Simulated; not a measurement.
# Geometry relaxation of Zn12H6C5S12 (part 1 of 3)

- system: Zn12H6C5S12 (slab, 35 atoms in the cell)
- method: DFT PBE, scalar-relativistic, plane waves, PAW, no spin polarisation

The structure derives from an entry of the Crystallography Open Database. The input holds or restrains some coordinates. Forces given for the steps count only the free coordinates. It belongs to a series of runs on one base structure; here: 1 cyclopentadiene a cell, inverted, over a hollow S-Zn site.

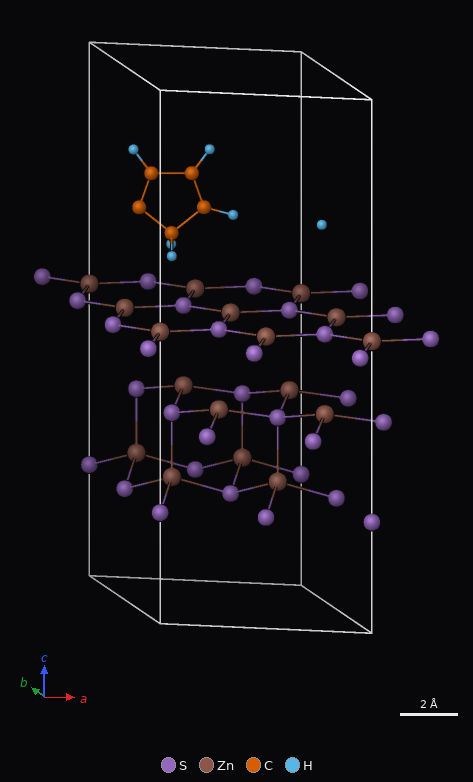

Fig. 1: The starting structure (ball-and-stick view of the cell of the calculation, with the vacuum cut short, seen slightly off an axis; bonded neighbours outside the cell are drawn too). An atom can appear more than once, as a periodic image.

The input:
```yaml
crystal:
  lattice:
    - [7.6977453978, 0.0, 0.0]
    - [-3.8488726989, 6.6664430664, 0.0]
    - [0.0, 0.0, 28.768530648]
  atoms:
    - { symbol: S, position: [0.5, 0.0, 0.2780816337] }
    - { symbol: S, position: [0.5, 0.5, 0.2780816337] }
    - { symbol: S, position: [0.0, 0.0, 0.2780816337] }
    - { symbol: S, position: [0.0, 0.5, 0.2780816337] }
    - { symbol: Zn, position: [0.1666666667, 0.8333333333, 0.3053909133] }
    - { symbol: Zn, position: [0.1666666667, 0.3333333333, 0.3053909133] }
    - { symbol: Zn, position: [0.6666666667, 0.8333333333, 0.3053909133] }
    - { symbol: Zn, position: [0.6666666667, 0.3333333333, 0.3053909133] }
    - { symbol: S, position: [0.6666666667, 0.8333333333, 0.3873187524] }
    - { symbol: S, position: [0.6666666667, 0.3333333333, 0.3873187524] }
    - { symbol: S, position: [0.1666666667, 0.8333333333, 0.3873187524] }
    - { symbol: S, position: [0.1666666667, 0.3333333333, 0.3873187524] }
    - { symbol: Zn, position: [0.3333333333, 0.6666666667, 0.403859975] }
    - { symbol: Zn, position: [0.3333333333, 0.1666666667, 0.403859975] }
    - { symbol: Zn, position: [0.8333333333, 0.6666666667, 0.403859975] }
    - { symbol: Zn, position: [0.8333333333, 0.1666666667, 0.403859975] }
    - { symbol: S, position: [0.8333333333, 0.6666666667, 0.5059406431] }
    - { symbol: S, position: [0.8333333333, 0.1666666667, 0.5059406431] }
    - { symbol: S, position: [0.3333333333, 0.6666666667, 0.5059406431] }
    - { symbol: S, position: [0.3333333333, 0.1666666667, 0.5059406431] }
    - { symbol: Zn, position: [0.5, 0.5, 0.5091523767] }
    - { symbol: Zn, position: [0.5, 0.0, 0.5091523767] }
    - { symbol: Zn, position: [0.0, 0.5, 0.5091523767] }
    - { symbol: Zn, position: [0.0, 0.0, 0.5091523767] }
    - { symbol: C, position: [0.2104387407, 0.4683472593, 0.6090497276] }
    - { symbol: C, position: [0.0462801153, 0.4338988675, 0.641974593] }
    - { symbol: C, position: [0.1072599465, 0.4466939602, 0.6854630845] }
    - { symbol: C, position: [0.3136035104, 0.4900073304, 0.6854630845] }
    - { symbol: C, position: [0.3745833416, 0.5028024231, 0.641974593] }
    - { symbol: H, position: [0.2541967902, 0.6033679572, 0.5873628362] }
    - { symbol: H, position: [0.1666666667, 0.3333333333, 0.5873628362] }
    - { symbol: H, position: [-0.1020996179, 0.4027665895, 0.6319949384] }
    - { symbol: H, position: [0.0168720931, 0.4277292305, 0.7158956432] }
    - { symbol: H, position: [0.4039763932, 0.508965394, 0.7158956432] }
    - { symbol: H, position: [0.5229630748, 0.533934701, 0.6319949384] }
basis:
  ecutwfc: 420
kpoints:
  mp_grid: { grid: [3, 3, 1] }
hamiltonian:
  xc: pbe
scf:
  occupations: { method: gaussian, width: 0.05 }
output:
  forces: true
  eigenvalues: true
  write_density: true
  write_potential: true
  elf: true
  volumetric_format: npy
relax:
  adjacent_minimum: "off"
  f_tol: 0.04
  max_steps: 100
  constraints: [{ sites: [0, 1, 2, 3, 4, 5, 6, 7, 8, 9, 10, 11] }]
efield:
  axis: 3
  dipole_correction: true
  ramp_width: 0.04
```

Run on 4 threads of Intel Xeon (Granite Rapids), 32 GiB of memory available, shared host.

Launch command:
```bash
dft run input.yaml --threads 4 --pin off --max-ram 10240MiB --backend cpu --events-out ev --progress --plain --runs-dir out
```

What the program printed:
```
Engine: dft, x86_64-unknown-linux-gnu
Pseudopotentials: kind: paw
Pseudopotential: S, paw, valence charge 6, recommended cutoff 420 eV (normal), S.paw
Pseudopotential: Zn, paw, valence charge 12, recommended cutoff 420 eV (normal), Zn.paw
Pseudopotential: C, paw, valence charge 4, recommended cutoff 420 eV (normal), C.paw
Pseudopotential: H, paw, valence charge 1, recommended cutoff 420 eV (normal), H.paw
Functional definition: PBE
  parameter kappa = 0.804
  parameter beta = 0.06672455060314922
  exchange = pbe_x(kappa = kappa, mu = beta*pi^2/3)
  correlation = pbe_c(beta = beta)
Crystal: 35 atoms, lattice volume = 1476.303 Å³
Basis set: ecut = 420 eV, 28747 PW (Γ), exchange–correlation on 108×108×400 points (8 copies of the dense FFT grid, shifted against one another)
Bands: 156, of which v1, the nominal top of the filled ones, is band 121 counted from 1 (120 counted from 0)
Symmetry: 1 space group operations
Space group: P1 (ITA 1), of the structure as read, at distance tolerance 1.1e-4 Å
k-points: 5 of 9 (time reversal used)
Non-local potential: S, projectors of the file, l = 0: 2, l = 1: 2, l = 2: 2
Non-local potential: Zn, projectors of the file, l = 0: 2, l = 1: 2, l = 2: 3, l = 3: 1
Non-local potential: C, projectors of the file, l = 0: 2, l = 1: 2, l = 2: 1
Non-local potential: H, projectors of the file, l = 0: 2, l = 1: 1
PAW form: soft (Blöchl's): semilocal exchange-correlation on the pseudo side does not see the compensation charge
PAW one-centre angular grid: S, 110 points (default); XC on 64 Gauss nodes
PAW one-centre angular grid: Zn, 590 points (default); XC on 64 Gauss nodes
PAW one-centre angular grid: C, 110 points (default); XC on 64 Gauss nodes
PAW one-centre angular grid: H, 110 points (default); XC on 64 Gauss nodes
Initial density: superposition of atomic densities (neutral atoms: chi_scale 0, normalization atom), corrected by the library's trained network
Initial wavefunctions: pseudopotential atomic-orbital guess
Functional: x = pbe(κ = 0.804, μ = 0.2195149727645171), c = pbe(β = 0.06672455060314922)
SCF iter   1: F=—  HF=-52015.497625 eV  |F-HF|=—  |Δ(HF+E_count)|=         —  Δρ=2.15e-3  dr2=5.05e-1  ethr=1.77e-3  p=0.970 e·Å  D=1.19e-1 V/Å  ΔV_dip=-3.42 eV  dr2_dipole=2.09e-1  V_vac-E_F(+/−)=3.21/6.63 eV  ⟨swp⟩=11.2  Hψ=4266  notcnv=0  defer=47
efield: sawtooth ramp at fractional position 0.9770 (placed from the atoms, in the widest stretch of the axis that holds none; the zero of the levels goes with the place), width 0.0400; the density the first Hamiltonian is built on has a dipole p = 0.970 e·Å; the dipole correction subtracts the counter field D = 1.19e-1 V/Å, which shifts the + side's vacuum level by -3.42 eV against the − side's; the planar-averaged density in the ramp window peaks in size at 1.5e-5 e/Å³
preconditioner: auto → LDOS  [metal: Δε(μ)=0.000 eV  Ē_g=10.530 eV  σ=0.050 eV  W_gap=0.00  n_scr=228 (ndim 8)  ℏωp=15.0 eV  f_vac=0.583  D(μ)=5.02/eV (n_scr^D=6)  β→1.0]
SCF iter   2: F=—  HF=-52015.521267 eV  |F-HF|=—  |Δ(HF+E_count)|=   2.36e-2  Δρ=2.84e-3  dr2=8.47e-1  ethr=2.09e-4  p=1.438 e·Å  D=1.76e-1 V/Å  ΔV_dip=-5.07 eV  dr2_dipole=3.44e-1  V_vac-E_F(+/−)=1.95/7.02 eV  ⟨swp⟩=3.0  Hψ=1622  notcnv=0  defer=143
SCF iter   3: F=—  HF=-52015.414048 eV  |F-HF|=—  |Δ(HF+E_count)|=   1.07e-1  Δρ=6.86e-4  dr2=5.97e-2  ethr=2.09e-4  p=1.230 e·Å  D=1.51e-1 V/Å  ΔV_dip=-4.34 eV  dr2_dipole=2.00e-2  V_vac-E_F(+/−)=2.38/6.72 eV  ⟨swp⟩=2.6  Hψ=1414  notcnv=0  defer=140
SCF iter   4: F=—  HF=-52015.410342 eV  |F-HF|=—  |Δ(HF+E_count)|=   3.71e-3  Δρ=5.48e-4  dr2=1.92e-2  ethr=2.47e-5  p=1.245 e·Å  D=1.53e-1 V/Å  ΔV_dip=-4.39 eV  dr2_dipole=6.02e-3  V_vac-E_F(+/−)=2.32/6.70 eV  ⟨swp⟩=2.0  Hψ=1262  notcnv=0  defer=141
SCF iter   5: F=—  HF=-52015.407400 eV  |F-HF|=—  |Δ(HF+E_count)|=   2.94e-3  Δρ=2.59e-4  dr2=2.00e-2  ethr=7.95e-6  p=1.274 e·Å  D=1.56e-1 V/Å  ΔV_dip=-4.49 eV  dr2_dipole=7.89e-3  V_vac-E_F(+/−)=2.23/6.72 eV  ⟨swp⟩=2.0  Hψ=1255  notcnv=0  defer=141
SCF iter   6: F=—  HF=-52015.407303 eV  |F-HF|=—  |Δ(HF+E_count)|=   9.67e-5  Δρ=2.23e-4  dr2=1.17e-2  ethr=7.95e-6  p=1.257 e·Å  D=1.54e-1 V/Å  ΔV_dip=-4.43 eV  dr2_dipole=3.79e-3  V_vac-E_F(+/−)=2.27/6.71 eV  ⟨swp⟩=1.4  Hψ=644  notcnv=0  defer=141
SCF iter   7: F=—  HF=-52015.406970 eV  |F-HF|=—  |Δ(HF+E_count)|=   3.33e-4  Δρ=1.30e-4  dr2=4.26e-3  ethr=4.84e-6  p=1.259 e·Å  D=1.54e-1 V/Å  ΔV_dip=-4.44 eV  dr2_dipole=1.46e-3  V_vac-E_F(+/−)=2.27/6.71 eV  ⟨swp⟩=1.0  Hψ=826  notcnv=0  defer=141
SCF iter   8: F=—  HF=-52015.406820 eV  |F-HF|=—  |Δ(HF+E_count)|=   1.51e-4  Δρ=4.26e-5  dr2=2.81e-4  ethr=1.76e-6  p=1.262 e·Å  D=1.55e-1 V/Å  ΔV_dip=-4.45 eV  dr2_dipole=7.95e-5  V_vac-E_F(+/−)=2.26/6.71 eV  ⟨swp⟩=1.0  Hψ=639  notcnv=0  defer=141
SCF iter   9: F=-52015.406800 eV  HF=-52015.406808 eV  |F-HF|=7.68e-6  |Δ(HF+E_count)|=   1.20e-5  Δρ=9.04e-6  dr2=8.18e-6  ethr=1.65e-8  p=1.262 e·Å  D=1.55e-1 V/Å  ΔV_dip=-4.45 eV  dr2_dipole=1.53e-6  V_vac-E_F(+/−)=2.26/6.71 eV  ⟨swp⟩=23.6  Hψ=9012  notcnv=0
SCF 1 converged in 9 iterations: F = -52015.406800 eV  dr2 = 8.18e-6
  greatest PAW one-centre occupation: 0.985 electrons in one spin orbital (limit 2), on the Zn atom at site 21 (counted from 0), in its partial waves of l = 2
relax step   1: F+E_penalty+E_count = -52015.40679991 eV  Δ(F+E_penalty+E_count) = +0.000e0 eV  max|allowed force component| = 1.400e0 eV/Å  Δτ_max = 0.0000 Å  (9 SCF iters, dr2 threshold 4.00e-5 eV, accepted)
Initial density: handed on by an earlier stage of this run
Initial wavefunctions: those handed on with the density
iter 1 solved again at ethr=3.16e-4 eV; its pass at ethr=3.10e-3 eV (dr2=7.66e-1 eV) is discarded
SCF iter   1: F=—  HF=-52015.792584 eV  |F-HF|=—  |Δ(HF+E_count)|=         —  Δρ=9.35e-3  dr2=7.71e-1  ethr=3.16e-4  p=1.262 e·Å  D=1.55e-1 V/Å  ΔV_dip=-4.45 eV  dr2_dipole=5.40e-3  V_vac-E_F(+/−)=2.25/6.70 eV  ⟨swp⟩=1.2  Hψ=3355  notcnv=0  defer=139
efield: sawtooth ramp at fractional position 0.9770 (handed on by an earlier solve), width 0.0400; the density the first Hamiltonian is built on has a dipole p = 1.262 e·Å; the dipole correction subtracts the counter field D = 1.55e-1 V/Å, which shifts the + side's vacuum level by -4.45 eV against the − side's; the planar-averaged density in the ramp window peaks in size at 2.3e-6 e/Å³
preconditioner: auto → LDOS  [insulator: Δε(μ)=0.319 eV  Ē_g=10.348 eV  σ=0.050 eV  W_gap=0.53  n_scr=228 (ndim 8)  ℏωp=15.0 eV  f_vac=0.586  D(μ)=6.00/eV (n_scr^D=6)  ε∞_Penn≈3.1  β→1.0]
SCF iter   2: F=—  HF=-52015.899412 eV  |F-HF|=—  |Δ(HF+E_count)|=   1.07e-1  Δρ=5.73e-3  dr2=1.02e0  ethr=3.16e-4  p=1.072 e·Å  D=1.31e-1 V/Å  ΔV_dip=-3.78 eV  dr2_dipole=7.21e-4  V_vac-E_F(+/−)=2.96/6.74 eV  ⟨swp⟩=3.0  Hψ=1845  notcnv=0  defer=139
SCF iter   3: F=—  HF=-52015.691782 eV  |F-HF|=—  |Δ(HF+E_count)|=   2.08e-1  Δρ=2.80e-3  dr2=1.89e-1  ethr=3.16e-4  p=1.298 e·Å  D=1.59e-1 V/Å  ΔV_dip=-4.58 eV  dr2_dipole=4.78e-3  V_vac-E_F(+/−)=2.15/6.73 eV  ⟨swp⟩=3.0  Hψ=1859  notcnv=0  defer=140
SCF iter   4: F=—  HF=-52015.651294 eV  |F-HF|=—  |Δ(HF+E_count)|=   4.05e-2  Δρ=5.14e-4  dr2=3.90e-3  ethr=7.82e-5  p=1.262 e·Å  D=1.55e-1 V/Å  ΔV_dip=-4.45 eV  dr2_dipole=2.11e-4  V_vac-E_F(+/−)=2.28/6.73 eV  ⟨swp⟩=2.2  Hψ=1486  notcnv=0  defer=137
SCF iter   5: F=—  HF=-52015.649828 eV  |F-HF|=—  |Δ(HF+E_count)|=   1.47e-3  Δρ=1.28e-4  dr2=3.86e-4  ethr=1.61e-6  p=1.260 e·Å  D=1.54e-1 V/Å  ΔV_dip=-4.44 eV  dr2_dipole=7.16e-5  V_vac-E_F(+/−)=2.28/6.72 eV  ⟨swp⟩=2.6  Hψ=1271  notcnv=0  defer=137
SCF iter   6: F=—  HF=-52015.649915 eV  |F-HF|=—  |Δ(HF+E_count)|=   8.70e-5  Δρ=4.27e-5  dr2=1.54e-4  ethr=1.59e-7  p=1.260 e·Å  D=1.54e-1 V/Å  ΔV_dip=-4.44 eV  dr2_dipole=4.23e-5  V_vac-E_F(+/−)=2.28/6.72 eV  ⟨swp⟩=2.0  Hψ=1173  notcnv=0  defer=137
SCF iter   7: F=-52015.649926 eV  HF=-52015.649940 eV  |F-HF|=1.41e-5  |Δ(HF+E_count)|=   2.47e-5  Δρ=2.07e-5  dr2=1.71e-5  ethr=4.13e-8  p=1.261 e·Å  D=1.55e-1 V/Å  ΔV_dip=-4.44 eV  dr2_dipole=4.65e-6  V_vac-E_F(+/−)=2.28/6.72 eV  ⟨swp⟩=21.8  Hψ=9053  notcnv=0
SCF 2 converged in 7 iterations: F = -52015.649926 eV  dr2 = 1.71e-5
  greatest PAW one-centre occupation: 0.985 electrons in one spin orbital (limit 2), on the Zn atom at site 22 (counted from 0), in its partial waves of l = 2
relax step   2: F+E_penalty+E_count = -52015.64992599 eV  Δ(F+E_penalty+E_count) = -2.431e-1 eV  max|allowed force component| = 4.269e-1 eV/Å  Δτ_max = 0.1986 Å  (7 SCF iters, dr2 threshold 1.00e-4 eV, accepted)
[... from here on the SCF iterations and repeated set-up lines of each step are left out, up to the last step ...]
SCF 3 converged in 7 iterations: F = -52015.705576 eV  dr2 = 6.40e-6
relax step   3: F+E_penalty+E_count = -52015.70557627 eV  Δ(F+E_penalty+E_count) = -5.565e-2 eV  max|allowed force component| = 1.150e-1 eV/Å  Δτ_max = 0.1561 Å  (7 SCF iters, dr2 threshold 1.14e-5 eV, accepted)
SCF 4 converged in 11 iterations: F = -52015.744567 eV  dr2 = 2.36e-8
relax step   4: F+E_penalty+E_count = -52015.74456654 eV  Δ(F+E_penalty+E_count) = -3.899e-2 eV  max|allowed force component| = 8.317e-2 eV/Å  Δτ_max = 0.1926 Å  (11 SCF iters, accepted)
SCF 5 converged in 11 iterations: F = -52015.766287 eV  dr2 = 1.73e-8
relax step   5: F+E_penalty+E_count = -52015.76628653 eV  Δ(F+E_penalty+E_count) = -2.172e-2 eV  max|allowed force component| = 7.635e-2 eV/Å  Δτ_max = 0.1950 Å  (11 SCF iters, accepted)
SCF 6 converged in 8 iterations: F = -52015.779810 eV  dr2 = 2.94e-6
relax step   6: F+E_penalty+E_count = -52015.77981040 eV  Δ(F+E_penalty+E_count) = -1.352e-2 eV  max|allowed force component| = 8.819e-2 eV/Å  Δτ_max = 0.1948 Å  (8 SCF iters, dr2 threshold 3.05e-6 eV, accepted)
SCF 7 converged in 7 iterations: F = -52015.792898 eV  dr2 = 3.98e-6
relax step   7: F+E_penalty+E_count = -52015.79289830 eV  Δ(F+E_penalty+E_count) = -1.309e-2 eV  max|allowed force component| = 8.441e-2 eV/Å  Δτ_max = 0.1947 Å  (7 SCF iters, dr2 threshold 6.56e-6 eV, accepted)
SCF 8 converged in 9 iterations: F = -52015.833456 eV  dr2 = 5.25e-6
relax step   8: F+E_penalty+E_count = -52015.83345554 eV  Δ(F+E_penalty+E_count) = -4.056e-2 eV  max|allowed force component| = 1.095e-1 eV/Å  Δτ_max = 0.1957 Å  (9 SCF iters, dr2 threshold 6.53e-6 eV, accepted)
SCF 9 converged in 9 iterations: F = -52015.891864 eV  dr2 = 8.42e-7
relax step   9: F+E_penalty+E_count = -52015.89186355 eV  Δ(F+E_penalty+E_count) = -5.841e-2 eV  max|allowed force component| = 1.805e-1 eV/Å  Δτ_max = 0.1939 Å  (9 SCF iters, dr2 threshold 1.10e-5 eV, accepted)
SCF 10 converged in 7 iterations: F = -52015.975052 eV  dr2 = 5.01e-6
relax step  10: F+E_penalty+E_count = -52015.97505163 eV  Δ(F+E_penalty+E_count) = -8.319e-2 eV  max|allowed force component| = 1.834e-1 eV/Å  Δτ_max = 0.1902 Å  (7 SCF iters, dr2 threshold 3.26e-5 eV, accepted)
SCF 11 converged in 6 iterations: F = -52015.977760 eV  dr2 = 3.18e-5
relax step  11: F+E_penalty+E_count = -52015.97776030 eV  Δ(F+E_penalty+E_count) = -2.709e-3 eV  max|allowed force component| = 5.626e-1 eV/Å  Δτ_max = 0.1949 Å  (6 SCF iters, dr2 threshold 3.36e-5 eV, accepted)
SCF 12 converged in 7 iterations: F = -52016.022233 eV  dr2 = 1.35e-5
relax step  12: F+E_penalty+E_count = -52016.02223328 eV  Δ(F+E_penalty+E_count) = -4.447e-2 eV  max|allowed force component| = 1.793e-1 eV/Å  Δτ_max = 0.2000 Å  (7 SCF iters, dr2 threshold 1.00e-4 eV, accepted)
SCF 13 converged in 9 iterations: F = -52016.029290 eV  dr2 = 8.95e-7
relax step  13: F+E_penalty+E_count = -52016.02929035 eV  Δ(F+E_penalty+E_count) = -7.057e-3 eV  max|allowed force component| = 5.427e-2 eV/Å  Δτ_max = 0.0889 Å  (9 SCF iters, dr2 threshold 3.27e-6 eV, accepted)
SCF 14 converged in 9 iterations: F = -52016.030013 eV  dr2 = 1.48e-8
relax step  14: F+E_penalty+E_count = -52016.03001345 eV  Δ(F+E_penalty+E_count) = -7.231e-4 eV  max|allowed force component| = 1.057e-1 eV/Å  Δτ_max = 0.0153 Å  (9 SCF iters, accepted)
SCF 15 converged in 10 iterations: F = -52016.036294 eV  dr2 = 7.92e-8
relax step  15: F+E_penalty+E_count = -52016.03629351 eV  Δ(F+E_penalty+E_count) = -6.280e-3 eV  max|allowed force component| = 1.432e-1 eV/Å  Δτ_max = 0.0560 Å  (10 SCF iters, accepted)
SCF 16 converged in 7 iterations: F = -52016.042570 eV  dr2 = 1.01e-5
relax step  16: F+E_penalty+E_count = -52016.04256984 eV  Δ(F+E_penalty+E_count) = -6.276e-3 eV  max|allowed force component| = 1.792e-1 eV/Å  Δτ_max = 0.0807 Å  (7 SCF iters, dr2 threshold 2.05e-5 eV, accepted)
SCF 17 converged in 7 iterations: F = -52016.064754 eV  dr2 = 3.09e-5
relax step  17: F+E_penalty+E_count = -52016.06475449 eV  Δ(F+E_penalty+E_count) = -2.218e-2 eV  max|allowed force component| = 3.031e-1 eV/Å  Δτ_max = 0.1454 Å  (7 SCF iters, dr2 threshold 3.21e-5 eV, accepted)
SCF 18 converged in 7 iterations: F = -52016.119379 eV  dr2 = 2.01e-5
relax step  18: F+E_penalty+E_count = -52016.11937903 eV  Δ(F+E_penalty+E_count) = -5.462e-2 eV  max|allowed force component| = 3.645e-1 eV/Å  Δτ_max = 0.1948 Å  (7 SCF iters, dr2 threshold 9.19e-5 eV, accepted)
SCF 19 converged in 7 iterations: F = -52016.173908 eV  dr2 = 3.83e-5
relax step  19: F+E_penalty+E_count = -52016.17390844 eV  Δ(F+E_penalty+E_count) = -5.453e-2 eV  max|allowed force component| = 2.948e-1 eV/Å  Δτ_max = 0.1760 Å  (7 SCF iters, dr2 threshold 1.00e-4 eV, accepted)
SCF 20 converged in 7 iterations: F = -52016.209909 eV  dr2 = 1.84e-5
relax step  20: F+E_penalty+E_count = -52016.20990947 eV  Δ(F+E_penalty+E_count) = -3.600e-2 eV  max|allowed force component| = 1.053e-1 eV/Å  Δτ_max = 0.1919 Å  (7 SCF iters, dr2 threshold 5.69e-5 eV, accepted)
SCF 21 converged in 9 iterations: F = -52016.218690 eV  dr2 = 4.18e-8
relax step  21: F+E_penalty+E_count = -52016.21868979 eV  Δ(F+E_penalty+E_count) = -8.780e-3 eV  max|allowed force component| = 8.130e-2 eV/Å  Δτ_max = 0.1332 Å  (9 SCF iters, accepted)
SCF 22 converged in 8 iterations: F = -52016.220254 eV  dr2 = 1.88e-8
relax step  22: F+E_penalty+E_count = -52016.22025358 eV  Δ(F+E_penalty+E_count) = -1.564e-3 eV  max|allowed force component| = 1.149e-1 eV/Å  Δτ_max = 0.0495 Å  (8 SCF iters, accepted)
SCF 23 converged in 7 iterations: F = -52016.222732 eV  dr2 = 3.11e-7
relax step  23: F+E_penalty+E_count = -52016.22273218 eV  Δ(F+E_penalty+E_count) = -2.479e-3 eV  max|allowed force component| = 2.081e-2 eV/Å  Δτ_max = 0.0389 Å  (7 SCF iters, dr2 threshold 7.86e-6 eV, accepted)
iter 1 solved again at ethr=1.28e-10 eV; its pass at ethr=3.10e-3 eV (dr2=3.10e-7 eV) is discarded
SCF iter   1: F=—  HF=-52016.223263 eV  |F-HF|=—  |Δ(HF+E_count)|=         —  Δρ=3.82e-6  dr2=3.09e-7  ethr=1.28e-10  p=0.838 e·Å  D=1.03e-1 V/Å  ΔV_dip=-2.96 eV  dr2_dipole=1.43e-9  V_vac-E_F(+/−)=3.66/6.61 eV  ⟨swp⟩=1.0  Hψ=1840  notcnv=0
efield: sawtooth ramp at fractional position 0.9770 (handed on by an earlier solve), width 0.0400; the density the first Hamiltonian is built on has a dipole p = 0.838 e·Å; the dipole correction subtracts the counter field D = 1.03e-1 V/Å, which shifts the + side's vacuum level by -2.96 eV against the − side's; the planar-averaged density in the ramp window peaks in size at 1.9e-6 e/Å³
preconditioner: auto → LDOS  [insulator: Δε(μ)=0.140 eV  Ē_g=10.534 eV  σ=0.050 eV  W_gap=0.95  n_scr=228 (ndim 8)  ℏωp=15.0 eV  f_vac=0.576  D(μ)=0.88/eV (n_scr^D=2)  ε∞_Penn≈3.0  β→1.0]
SCF iter   2: F=—  HF=-52016.222733 eV  |F-HF|=—  |Δ(HF+E_count)|=   5.30e-4  Δρ=6.15e-6  dr2=1.15e-6  ethr=1.28e-10  p=0.838 e·Å  D=1.03e-1 V/Å  ΔV_dip=-2.96 eV  dr2_dipole=2.56e-8  V_vac-E_F(+/−)=3.66/6.61 eV  ⟨swp⟩=3.0  Hψ=1738  notcnv=0
SCF iter   3: F=—  HF=-52016.222732 eV  |F-HF|=—  |Δ(HF+E_count)|=   2.30e-7  Δρ=2.20e-6  dr2=1.42e-7  ethr=1.28e-10  p=0.838 e·Å  D=1.03e-1 V/Å  ΔV_dip=-2.96 eV  dr2_dipole=4.51e-9  V_vac-E_F(+/−)=3.66/6.61 eV  ⟨swp⟩=3.0  Hψ=1738  notcnv=0
SCF iter   4: F=-52016.222732 eV  HF=-52016.222732 eV  |F-HF|=1.91e-8  |Δ(HF+E_count)|=   2.18e-8  Δρ=7.50e-7  dr2=1.95e-8  ethr=4.13e-11  p=0.838 e·Å  D=1.03e-1 V/Å  ΔV_dip=-2.96 eV  dr2_dipole=1.50e-11  V_vac-E_F(+/−)=3.66/6.61 eV  ⟨swp⟩=12.0  Hψ=5508  notcnv=0
SCF 24 converged in 4 iterations: F = -52016.222732 eV  dr2 = 1.95e-8
relax step  24: F+E_penalty+E_count = -52016.22273233 eV  Δ(F+E_penalty+E_count) = -1.532e-7 eV  max|allowed force component| = 2.077e-2 eV/Å  Δτ_max = 0.0000 Å  (4 SCF iters, accepted)
```

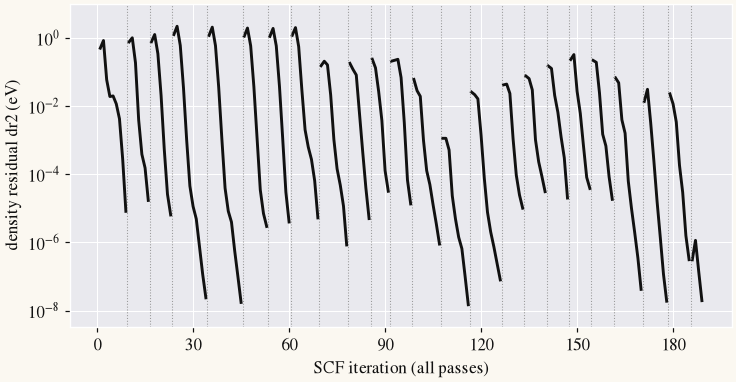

Fig. 2: Convergence of the self-consistent field: density residual dr2 against the SCF iteration. The dotted lines part the SCF passes of the relaxation: geometry steps, rejected trials and re-solves on a re-selected basis. The 24 passes take 4 to 11 iterations each, 189 in all.

Timing: the PBE relaxation behind this (35 atoms in its input) took 13 min (wall time) on 4 threads of Intel Xeon 6975P-C (Granite Rapids). The machine was shared with other jobs. The program was a development build.
